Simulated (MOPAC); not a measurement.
**PM6-D3H4X run of C9H12 (3-ethyltoluene)**

What is the adiabatic ionisation energy of C9H12 (3-ethyltoluene) at PM6-D3H4X? 

The calculation is run with MOPAC 23.2.5.

14 further runs of the same task are left out: 1 that didn't finish, 13 set aside as unsound or not needed.

**What was measured.**

From CRC Handbook of Chemistry and Physics, for the gas at 298.15 K: heat of formation -0.4 kcal/mol.

How close the calculation comes is told below.

## 1. The system as given

The species is C9H12 (21 atoms), meant as a singlet with charge 0. As SMILES, `CCc1cccc(C)c1`. All atoms were displaced at random from a relaxed shape. The run starts from this shape.

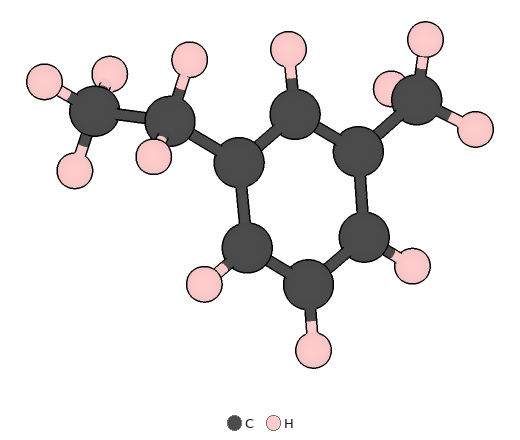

The structure, seen from a chosen angle (carbon dark grey, hydrogen pink).

## 2. A structure relaxation at PM6-D3H4X

The input, c9h12.mop:

```
DISP PRECISE GNORM=0.01 MULLIK EF CYCLES=300 PM6-D3H4X AUX(PRECISION=6) THREADS=1


C      1.247728    -1.422591    -2.239470
C      1.746278    -0.337349    -1.303654
C      0.605969     0.250326    -0.505464
C     -0.119026     1.340743    -0.980543
C     -1.175761     1.839489    -0.269344
C     -1.533508     1.268773     0.949699
C     -0.832270     0.178574     1.461511
C     -1.204339    -0.451517     2.754997
C      0.253391    -0.325939     0.722720
H      0.487960    -1.021085    -2.905371
H      2.055433    -1.852716    -2.821301
H      0.773342    -2.217246    -1.670638
H      2.248332     0.433845    -1.878640
H      2.495553    -0.780638    -0.622992
H      0.165830     1.781395    -1.918683
H     -1.730432     2.669460    -0.652977
H     -2.369907     1.658140     1.509987
H     -1.914416    -1.270137     2.563524
H     -0.349172    -0.896987     3.256370
H     -1.669534     0.256269     3.416268
H      0.817830    -1.153439     1.077777
```

Launch:

```
mopac c9h12.mop
```

c9h12.out:

```text
MOPAC v23.2.5
PM6-D3H4X CALCULATION RESULTS
[...]
 *  GNORM      - EXIT WHEN GRADIENT NORM DROPS BELOW 0.010
[...]
           Empirical Formula: C9 H12  =    21 atoms
      MOLECULAR POINT GROUP   :   C1
[...]
 CYCLE:     1 TIME:   0.020 TIME LEFT:  2.00D  GRAD.:    81.238 HEAT:  14.30430
[...]
 CYCLE:    93 TIME:   0.008 TIME LEFT:  2.00D  GRAD.:     0.010 HEAT:  10.34141
[...]
     SCF FIELD WAS ACHIEVED
[...]
                              SUM =         10.34141 KCAL/MOL = FINAL HEAT OF FORMATION
          TOTAL ENERGY            =      -1265.54088 EV
          ELECTRONIC ENERGY       =      -6629.34351 EV
          CORE-CORE REPULSION     =       5363.80263 EV
          COSMO AREA              =        175.74 SQUARE ANGSTROMS
          COSMO VOLUME            =        174.05 CUBIC ANGSTROMS
          GRADIENT NORM           =          0.00973          =       0.00212 PER ATOM
          IONIZATION POTENTIAL    =          9.073748 EV
          HOMO LUMO ENERGIES (EV) =         -9.074  0.567
          NO. OF FILLED LEVELS    =         24
          MOLECULAR WEIGHT        =        120.1938         POINT GROUP:  C1
[...]
              NET ATOMIC CHARGES AND DIPOLE CONTRIBUTIONS
  ATOM NO.   TYPE          CHARGE      No. of ELECS.   s-Pop       p-Pop
    1          C          -0.441560        4.4416     1.08995     3.35161
    2          C          -0.276586        4.2766     1.08763     3.18896
    3          C           0.123200        3.8768     1.09352     2.78328
    4          C          -0.262454        4.2625     1.10735     3.15510
    5          C          -0.064032        4.0640     1.10314     2.96089
    6          C          -0.270467        4.2705     1.10769     3.16277
    7          C           0.159342        3.8407     1.08573     2.75493
    8          C          -0.507997        4.5080     1.09221     3.41578
    9          C          -0.300684        4.3007     1.11130     3.18938
   10          H           0.152308        0.8477     0.84769
   11          H           0.144822        0.8552     0.85518
   12          H           0.152096        0.8479     0.84790
[...]
 DIPOLE           X         Y         Z       TOTAL
 POINT-CHG.     0.182    -0.531     0.115     0.573
 HYBRID        -0.039    -0.062     0.056     0.093
 SUM            0.143    -0.593     0.171     0.633
[...]
 * JOB ENDED NORMALLY *
[...]
```

Wall time 0.77 s (1 thread of Arm Neoverse N1, shared host).

Steps, from the record of the run:

```
step  energy from the first frame kept (eV)  largest force (eV/Å)
   0                                 0.0000                1.2955
   4                                -0.1656                0.2518
   8                                -0.1697                0.1054
  12                                -0.1705                0.0389
  16                                -0.1708                0.0321
  20                                -0.1711                0.0199
  24                                -0.1714                0.0175
  28                                -0.1715                0.0100
  32                                -0.1717                0.0145
  36                                -0.1718                0.0075
  40                                -0.1718                0.0026
  44                                -0.1718                0.0013
  48                                -0.1718                0.0004
  52                                -0.1718                0.0004
  56                                -0.1718                0.0006
  60                                -0.1718                0.0024
  64                                -0.1718                0.0007
  68                                -0.1718                0.0062
  72                                -0.1718                0.0004
  76                                -0.1718                0.0003
  80                                -0.1718                0.0003
  84                                -0.1718                0.0003
  88                                -0.1718                0.0003
  92                                -0.1718                0.0002
```

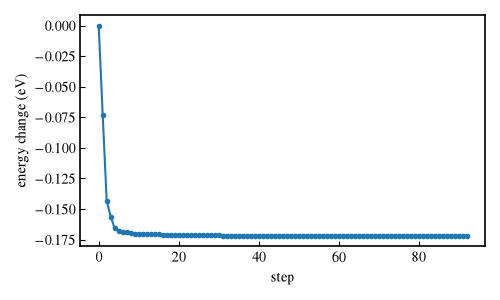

Energy along the run.

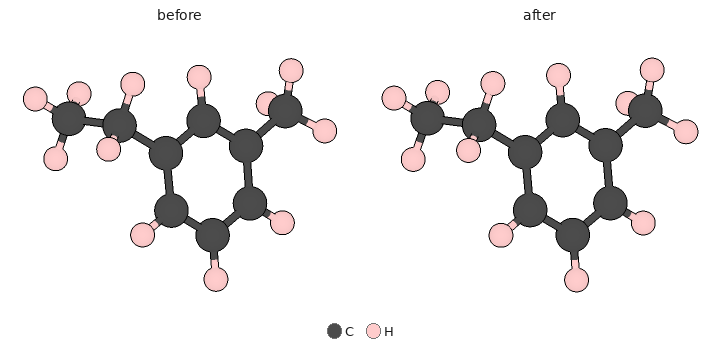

Before and after, at one scale.

After the run. Some bond lengths: C1–C2 1.533 Å, C2–C3 1.508 Å, C3–C4 1.404 Å, C4–C5 1.397 Å, C5–C6 1.397 Å, C6–C7 1.404 Å, C7–C8 1.498 Å, C3–C9 1.402 Å, C7–C9 1.403 Å, C1–H10 1.113 Å, C1–H11 1.112 Å, C1–H12 1.113 Å, C2–H13 1.118 Å, C2–H14 1.118 Å, C4–H15 1.087 Å, C5–H16 1.090 Å. Some angles: C1–C2–C3 110.7°, C2–C3–C4 120.2°, C2–C3–C9 120.2°, C4–C3–C9 119.6°, C3–C4–C5 119.9°, C4–C5–C6 120.6°, C5–C6–C7 119.9°, C6–C7–C8 120.3°, C6–C7–C9 119.6°, C8–C7–C9 120.1°.

## 3. The doublet cation: a geometry optimisation at PM6-D3H4X

The input, calc.mop:

```
PM6-D3H4X UHF CYCLES=300 GNORM=0.05 DISP DOUBLET CHARGE=1 AUX(PRECISION=6) THREADS=1
C9H12, PM6-D3H4X

C 1.258744 1 -1.429751 1 -2.258949 1
C 1.751770 1 -0.338458 1 -1.302457 1
C 0.603706 1 0.230340 1 -0.507300 1
C -0.116832 1 1.330945 1 -0.996509 1
C -1.183272 1 1.848288 1 -0.257952 1
C -1.540859 1 1.279976 1 0.966779 1
C -0.825385 1 0.178299 1 1.462318 1
C -1.211696 1 -0.449141 1 2.766473 1
C 0.243760 1 -0.344235 1 0.719350 1
H 0.507493 1 -1.006279 1 -2.963315 1
H 2.113136 1 -1.840470 1 -2.839376 1
H 0.778944 1 -2.252210 1 -1.681807 1
H 2.243969 1 0.475600 1 -1.889288 1
H 2.514890 1 -0.769058 1 -0.608589 1
H 0.150512 1 1.777790 1 -1.950413 1
H -1.741436 1 2.702460 1 -0.640263 1
H -2.373526 1 1.689866 1 1.531905 1
H -1.933512 1 -1.278030 1 2.569726 1
H -0.318340 1 -0.865471 1 3.286056 1
H -1.694329 1 0.295294 1 3.440143 1
H 0.792449 1 -1.204409 1 1.094053 1
```

Launch:

```
mopac calc.mop
```

calc.out:

```text
MOPAC v23.2.5
PM6-D3H4X CALCULATION RESULTS
[...]
 *  GNORM      - EXIT WHEN GRADIENT NORM DROPS BELOW 0.050
[...]
           Empirical Formula: C9 H12  =    21 atoms
      MOLECULAR POINT GROUP   :   C1
[...]
 CYCLE:     1 TIME:   0.035 TIME LEFT:  2.00D  GRAD.:   134.236 HEAT:  207.6025
[...]
 CYCLE:   223 TIME:   0.008 TIME LEFT:  2.00D  GRAD.:     0.050 HEAT:  202.7705
[...]
     SCF FIELD WAS ACHIEVED
[...]
                              SUM =        202.77049 KCAL/MOL = FINAL HEAT OF FORMATION
          TOTAL ENERGY            =      -1257.19392 EV
          ELECTRONIC ENERGY       =      -6596.56633 EV
          CORE-CORE REPULSION     =       5339.37240 EV
          COSMO AREA              =        176.45 SQUARE ANGSTROMS
          COSMO VOLUME            =        174.89 CUBIC ANGSTROMS
          GRADIENT NORM           =          0.04976          =       0.01086 PER ATOM
          IONIZATION POTENTIAL    =         14.932948 EV
          ALPHA SOMO LUMO (EV)    =        -14.933 -5.709
          BETA  SOMO LUMO (EV)    =        -15.092 -7.615
          NO. OF ALPHA ELECTRONS  =         24
          NO. OF BETA  ELECTRONS  =         23
          MOLECULAR WEIGHT        =        120.1938         POINT GROUP:  C1
[...]
              NET ATOMIC CHARGES AND DIPOLE CONTRIBUTIONS
  ATOM NO.   TYPE          CHARGE      No. of ELECS.   s-Pop       p-Pop
    1          C          -0.428126        4.4281     1.09199     3.33613
    2          C          -0.343768        4.3438     1.09692     3.24685
    3          C           0.327234        3.6728     1.13233     2.54043
    4          C          -0.085681        4.0857     1.15289     2.93279
    5          C          -0.139418        4.1394     1.11452     3.02490
    6          C          -0.114643        4.1146     1.15037     2.96427
    7          C           0.384001        3.6160     1.12228     2.49372
    8          C          -0.579693        4.5797     1.10072     3.47897
    9          C          -0.425124        4.4251     1.12028     3.30484
   10          H           0.162138        0.8379     0.83786
   11          H           0.186423        0.8136     0.81358
   12          H           0.167129        0.8329     0.83287
[...]
 DIPOLE           X         Y         Z       TOTAL
 POINT-CHG.    -1.073     0.726     1.155     1.736
 HYBRID        -0.090     0.109     0.147     0.205
 SUM           -1.164     0.835     1.303     1.936
[...]
                    (S**2)  =    0.834518
[...]
 * JOB ENDED NORMALLY *
[...]
```

Wall time 2.8 s (1 thread of Arm Neoverse N1, shared host).

The path in brief:

```
step  energy from the first frame kept (eV)  largest force (eV/Å)
   0                                 0.0000                3.2104
   9                                -0.2015                0.1526
  18                                -0.2028                0.0151
  27                                -0.2034                0.0133
  36                                -0.2042                0.0241
  45                                -0.2049                0.0071
  54                                -0.2051                0.0281
  63                                -0.2054                0.0088
  72                                -0.2056                0.0043
  81                                -0.2057                0.0032
  90                                -0.2057                0.0037
  99                                -0.2061                0.0132
 108                                -0.2074                0.0135
 117                                -0.2083                0.0108
 126                                -0.2086                0.0118
 135                                -0.2088                0.0153
 144                                -0.2088                0.0741
 153                                -0.2093                0.0066
 162                                -0.2091                0.0582
 171                                -0.2093                0.0066
 180                                -0.2094                0.0039
 189                                -0.2094                0.0103
 198                                -0.2095                0.0081
 207                                -0.2095                0.0012
 216                                -0.2095                0.0010
 222                                -0.2095                0.0010
```

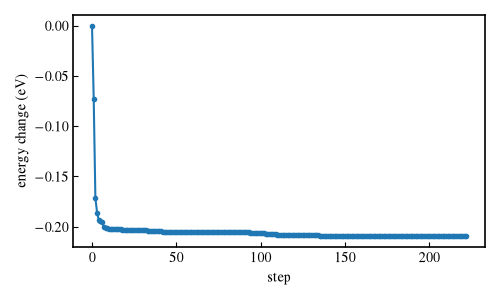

Energy along the run.

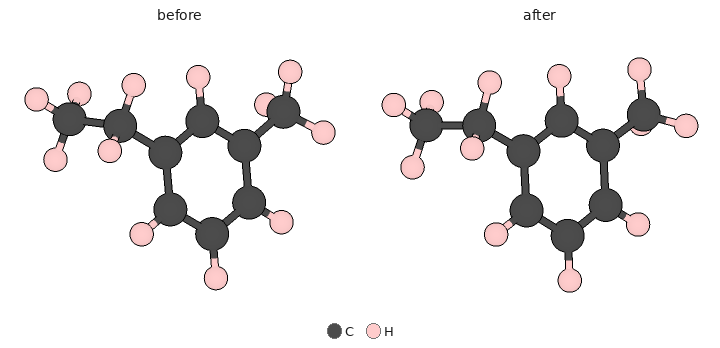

Before and after, at one scale.

After the run. Some bond lengths: C1–C2 1.536 Å, C2–C3 1.487 Å, C3–C4 1.463 Å, C4–C5 1.396 Å, C5–C6 1.389 Å, C6–C7 1.466 Å, C7–C8 1.467 Å, C3–C9 1.392 Å, C7–C9 1.399 Å, C1–H10 1.113 Å, C1–H11 1.120 Å, C1–H12 1.115 Å, C2–H13 1.125 Å, C2–H14 1.125 Å, C4–H15 1.097 Å, C5–H16 1.101 Å. Some angles: C1–C2–C3 110.0°, C2–C3–C4 118.8°, C2–C3–C9 122.4°, C4–C3–C9 118.8°, C3–C4–C5 120.3°, C4–C5–C6 120.2°, C5–C6–C7 120.3°, C6–C7–C8 118.5°, C6–C7–C9 118.7°, C8–C7–C9 122.8°.

## 4. What came out

Level: PM6-D3H4X.

| quantity | value |
| --- | --- |
| run 1, PM6-D3H4X: total energy at the end | -46.50777 Eh |
| run 1, PM6-D3H4X: dipole moment | 0.63 D |
| run 1, PM6-D3H4X: HOMO energy | -9.07 eV |
| run 1, PM6-D3H4X: LUMO energy | 0.57 eV |
| run 1, PM6-D3H4X: HOMO–LUMO gap | 9.64 eV |
| run 1, PM6-D3H4X: dispersion energy | -11.16 kJ/mol |
| run 1, PM6-D3H4X: heat of formation | 10.3 kcal/mol |
| doublet cation: total energy at the end | -46.20102 Eh |
| doublet cation: HOMO energy (over α and β) | -14.93 eV |
| doublet cation: LUMO energy (over α and β) | -7.62 eV |
| doublet cation: dispersion energy | -10.97 kJ/mol |
| doublet cation: heat of formation | 202.8 kcal/mol |
| doublet cation: ⟨S²⟩ | 0.835 |
| adiabatic ionisation energy (to the doublet cation, no zero-point term) | 8.345 eV |

In words: The adiabatic ionisation energy (to the doublet cation, no zero-point term) is 8.34 eV (192 kcal/mol). The optimisation (run 1, PM6-D3H4X) took 92 steps and changed the energy by -0.172 eV. The measured heat of formation at 298 K is -0.4 kcal/mol (CRC Handbook of Chemistry and Physics); the method is off by +10.8 kcal/mol. The optimisation (doublet cation) took 222 steps and changed the energy by -0.210 eV.
